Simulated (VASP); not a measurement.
# YB6: pressure against volume, fitted and tested on a withheld row

The database entry behind the starting cell differs from later determinations by our own check (about 0.3 % long, ideal inner coordinate), so it need not match the best structure at ambient conditions.

System: YB6, 1 Y and 6 B in the cell, space group Pm-3m. From the study “A VASP study of YB6 (r2SCAN + rVV10): structure first, properties next”.

Method: r2SCAN with rVV10; plane waves and PAW (Y_sv, B) (VASP 6.6.1). Settings shared by all rows: PAW datasets (Y_sv, B), PAW release PBE 64, 7×7×7 k-mesh, ENCUT 420 eV, ISMEAR 0, SIGMA 0.05 eV. Spin-orbit coupling is left out; it would split some degenerate bands. With an odd electron count and no spin the cell is a metal by construction. Modes at Γ alone can't show that the crystal is stable at other wave vectors. No search among competing phases was made, and a listed structure need not be the one stable at ambient conditions. All values are for a static lattice at zero temperature.

Each row is one run; the cell is scaled evenly and the fractional positions agree within 0.0002.

Computed values, one withheld:

```
volume (Å³/atom)  pressure (GPa)
          9.1709               ?
           9.366            8.04
          9.5612            3.85
          9.7563            0.01
          9.9514           -3.49
          10.147           -6.69
          10.342           -9.62
```

**Question.** Fit the rows given and predict the pressure at volume = 9.1709 Å³/atom.

**Law.** The bulk modulus is B = −dP/d ln V, and it changes with volume, so the pressure is fitted as a parabola in u = ln(V/9.7563). In symbols, P = c0 + c1 u + c2 u², with pressure in GPa.

**Fit.** Least squares on 6 rows gives c0 = 0.018113, c1 = -183.53 and c2 = 314.68.

```
volume (Å³/atom)          u  computed     fit  computed − fit
           9.366  -0.040827      8.04   8.036           0.004
          9.5612    -0.0202      3.85   3.854          -0.004
          9.7563          0      0.01   0.018          -0.008
          9.9514     0.0198     -3.49  -3.492           0.002
          10.147   0.039265     -6.69  -6.703           0.013
          10.342     0.0583     -9.62  -9.612          -0.008
```

At V = 9.7563, where u = 0, the slope gives B = −dP/d ln V = 184 GPa. The fit crosses zero pressure at u = 9.9e-5, V = 9.757 Å³/atom.

**Prediction.** At volume = 9.1709 Å³/atom, u = -0.061878, so the law predicts 12.579 GPa. The computed value is 12.64 GPa, 0.061 above the prediction (0.5 % of it). The row lies beyond the fitted rows, so this is an extrapolation. The miss is 8.1 times the rms residual of the fit, 0.007.

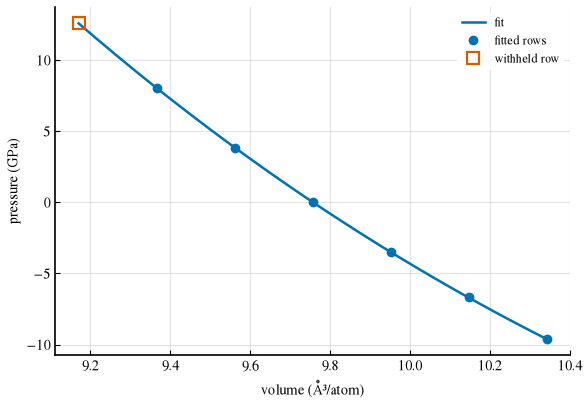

The rows, the fitted law and the withheld row.

Wall times in the study that this comes from, which may hold more runs than are used here (VASP, SCF, r2SCAN+rVV10, YB6, 7 atoms, k-mesh 7×7×7, cutoff 420 eV): 7 runs, 53 to 91 s each, on 4 MPI ranks of AMD EPYC 7R43 (Zen 3), shared host.

[Lines on the potential files, build, host, timing and source positions are cut from VASP's logs without a mark.]

[Logs are printed without paths, hosts, clocks, repeated set-up lines and the standing remarks that a program may print on its own settings, such as how far it seeks lower states.]

[Hosts, paths, dates, database ids (printed as entryN), source tags and the programs' standing remarks are cut or masked in the printed files.]

[A measured line is paired with the nearest computed mode of its activity, which favours agreement.]

[In band tables of VASP the shares of atoms and orbitals are scaled to a sum of 1 inside the atoms' spheres.]
